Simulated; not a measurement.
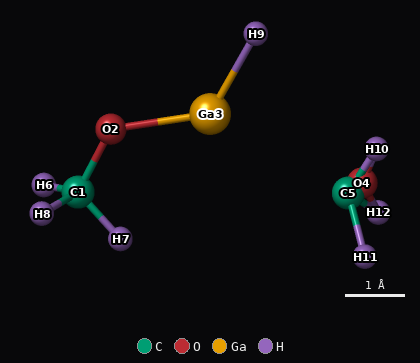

Fig. 1: The structure as given in the input (ball-and-stick view, seen at a tilt; atoms are numbered from 1 in the order of the input). Sticks mark near contacts. Bond lengths as drawn: C–H 0.92 to 1.31 Å, C–O 0.30 to 1.30 Å, Ga–H 1.67 Å, Ga–O 1.70 Å and H–O 0.71 to 1.03 Å.

## Single-point calculation of C2H7GaO2 (charge −1)

C2H7GaO2, charge −1, multiplicity 2, computed with UKS B2GP-PLYP/def2-SVPD.

Some settings of this run were made unusual or wrong on purpose. The geometry was changed on purpose from one at this level: PBE0-D4/def2-TZVP. Figures and captions count atoms from 1; the log counts them from 0 in places.

**Input**
```yaml
crystal:
  periodic: [false, false, false]
  atoms:
    - {symbol: C, position_ang: [-1.881262, 0.947185, 1.044864]}
    - {symbol: O, position_ang: [-0.981834, 0.251231, 1.668411]}
    - {symbol: Ga, position_ang: [0.447251, -0.335498, 0.948946]}
    - {symbol: O, position_ang: [1.908663, -0.602835, -1.502753]}
    - {symbol: C, position_ang: [1.608663, -0.602835, -1.502753]}
    - {symbol: H, position_ang: [-2.054624, 1.810119, 1.382565]}
    - {symbol: H, position_ang: [-1.766914, 0.812035, -0.011218]}
    - {symbol: H, position_ang: [-2.827504, 0.274904, 1.196813]}
    - {symbol: H, position_ang: [1.654247, -1.206491, 1.703894]}
    - {symbol: H, position_ang: [2.332089, -1.028353, -1.125441]}
    - {symbol: H, position_ang: [1.019092, -1.265650, -2.464018]}
    - {symbol: H, position_ang: [2.080739, 0.160747, -2.165216]}
basis:
  gaussian: {orbitals: def2-SVPD}
total_charge: -1
magnetization: {spin_polarized: true, initial_magnetization: 1}
hamiltonian: {xc: {name: B2GP-PLYP}}
accuracy: high
output: {forces: true}
```

Launched with:
```bash
dft run in.yaml --threads 4 --pin off --events-out ev --progress --plain --max-ram 10444MiB
```

**The program's output**
```
Functional definition: B2GP-PLYP
  name "B2GP-PLYP"
  cite "Karton, Tarnopolsky, Lamère, Schatz & Martin, J. Phys. Chem. A 112, 12868 (2008) doi:10.1021/jp801805p"
  cite "Becke, Phys. Rev. A 38, 3098 (1988) doi:10.1103/PhysRevA.38.3098"
  cite "Lee, Yang & Parr, Phys. Rev. B 37, 785 (1988) doi:10.1103/PhysRevB.37.785"
  parameter a = 0.65
  parameter c = 0.36
  exchange = (1 - a)*b88_x + a*exact_x
  correlation = (1 - c)*lyp_c + c*(mp2_os + mp2_ss)
3461 factors; integrals over basis functions are off by at most 4.4e-9 eV
mean field evaluation 1: about -58019.2023 eV, gradient 3.3e1 eV
mean field evaluation 2: about -58019.5581 eV, gradient 3.3e1 eV
mean field evaluation 4: about -58023.4045 eV, gradient 8.2e0 eV
mean field evaluation 8: about -58023.6806 eV, gradient 3.1e-1 eV
mean field evaluation 16: about -58023.6847 eV, gradient 7.0e-3 eV
mean field evaluation 32: about -58023.6847 eV, gradient 3.5e-5 eV
mean field -58023.68472276 eV, -2132.3310836955 hartree, gradient 5.5e-8 eV, S^2 0.776402; 2 other end points of the search recorded, 0 dependent functions left out
13 core orbitals not correlated: weight in the atoms' cores, before any rotation towards them, 0.994 or more for the frozen orbitals, at most 0.003 for the correlated occupied ones
reference -58023.68474504 eV, -2132.3310845139 hartree; 21, 20 occupied and 146, 147 virtual orbitals, 3461 factors
second order -26.17919239 eV of doubles, -0.00000000 eV of singles
the calculation of the forces begins
mean field evaluation 64: about -58023.6847 eV, gradient 5.5e-8 eV
Total energy: -58033.10925430 eV, -2132.6774288411 hartree
Atom 0 at    -1.881262     0.947185     1.044864 Å, force    -3.979086    -8.421492    -3.672483 eV/Å
Atom 1 at    -0.981834     0.251231     1.668411 Å, force     1.618618    -0.901023     4.957979 eV/Å
Atom 2 at     0.447251    -0.335498     0.948946 Å, force     4.148933    -1.335563    -2.117252 eV/Å
Atom 3 at     1.908663    -0.602835    -1.502753 Å, force  3842.918158     9.153418    -9.489501 eV/Å
Atom 4 at     1.608663    -0.602835    -1.502753 Å, force -3894.937523    10.455904     0.453870 eV/Å
Atom 5 at    -2.054624     1.810119     1.382565 Å, force    -1.313223     7.802301     2.584682 eV/Å
Atom 6 at    -1.766914     0.812035    -0.011218 Å, force     0.185096     1.057350    -1.476686 eV/Å
Atom 7 at    -2.827504     0.274904     1.196813 Å, force     0.198922     1.636381    -0.277529 eV/Å
Atom 8 at     1.654247    -1.206491     1.703894 Å, force    -0.785817     0.136940     0.870693 eV/Å
Atom 9 at     2.332089    -1.028353    -1.125441 Å, force    46.435400   -35.983360    31.770626 eV/Å
Atom 10 at     1.019092    -1.265650    -2.464018 Å, force    -3.273449    -4.574175    -5.940888 eV/Å
Atom 11 at     2.080739     0.160747    -2.165216 Å, force     8.783971    20.973318   -17.663510 eV/Å
Dipole moment:    -0.895997     0.422959     1.060850 e Å
```

**Outcome**

| quantity | value |
| --- | --- |
| outcome | converged |
| total energy | −58033.1093 eV |
| mean-field energy | −58023.6847 eV |
| ⟨S²⟩ | 0.776 |
| SCF solution under orbital rotations | stable |
| largest force (length of the vector) | 3894.952 eV/Å |
| hardware | 4 threads of Arm Neoverse V2, 23 GiB of memory available, shared host |
| wall time | 83 s (CPU time 5.4 min) |
| peak memory | 1.5 GiB |

**Diagnosis**

This input holds a deliberate fault: two atoms are placed far too close. The program still converged; that alone doesn't make its numbers results for the intended system.
